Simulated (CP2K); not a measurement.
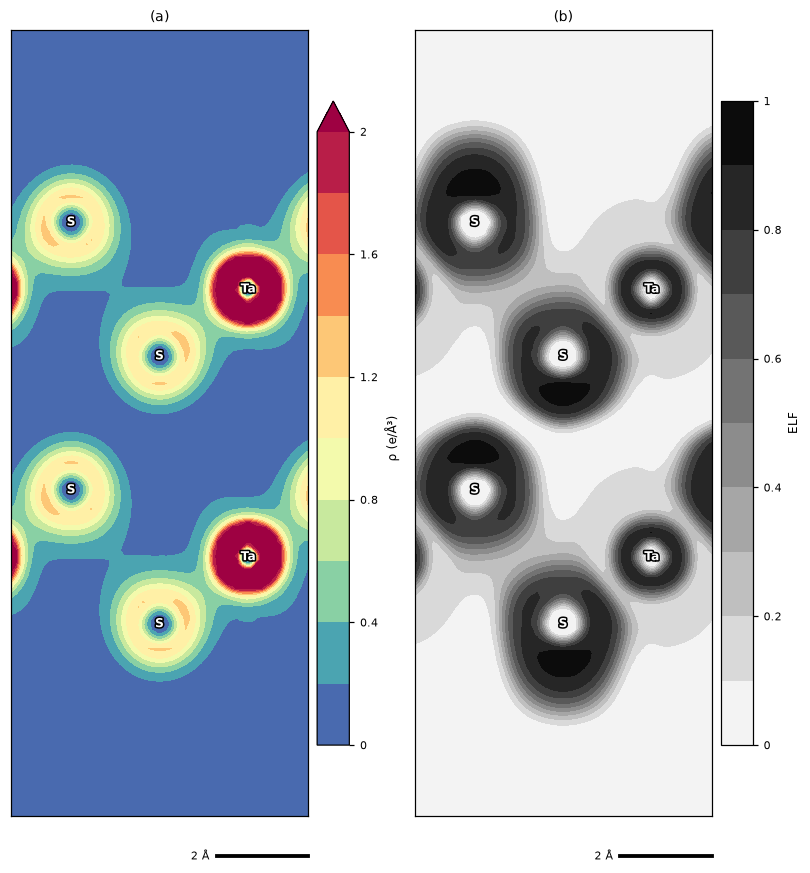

Figure 1: TaS$_{2}$ (slab). (a) valence electron density; (b) ELF on the (110) plane of the calculation cell, a cut from vacuum to vacuum.

Not relaxed (largest force 1.3 eV/Å).

Theory: CP2K 2026.2, Kohn-Sham DFT of a periodic cell, PBE, GTH-PBE with UZH-TZVP basis.

In a pseudopotential calculation such maps are meaningful between the atoms, not at the nuclei.

```yaml
crystal:
  lattice:
    - [3.35000, 0.00000, 0.00000]
    - [-1.67500, 2.90119, 0.00000]
    - [0.00000, 0.00000, 23.79000]
  atoms:
    - { symbol: S, position: [0.66667, 0.33333, 0.31526] }
    - { symbol: Ta, position: [0.00000, 0.00000, 0.37684] }
    - { symbol: S, position: [0.33333, 0.66667, 0.43842] }
    - { symbol: S, position: [0.66667, 0.33333, 0.56158] }
    - { symbol: Ta, position: [0.00000, 0.00000, 0.62316] }
    - { symbol: S, position: [0.33333, 0.66667, 0.68474] }
```

### Read the bonding off the picture.

The plane passes through S and Ta nuclei.
Ta–S (2.43 Å): the density is about 0.56 e/Å³ at the midpoint; the ELF peaks at about 0.85 in the valence shell of S, 0.8 Å from its nucleus, and is about 0.40 at the midpoint.
The density dies away to nearly zero in the vacuum.
The features right at Ta lie inside the core regions, where the map follows smoothed inner orbitals and isn't to be read closely.

The CP2K run behind this took 44 s on 2 MPI ranks of Arm Neoverse V1. The command was `OMP_NUM_THREADS=1 mpirun -n 2 cp2k.psmp -i tas2_workfunction.inp -o tas2_workfunction.out`. The host was shared, so the time is rough.
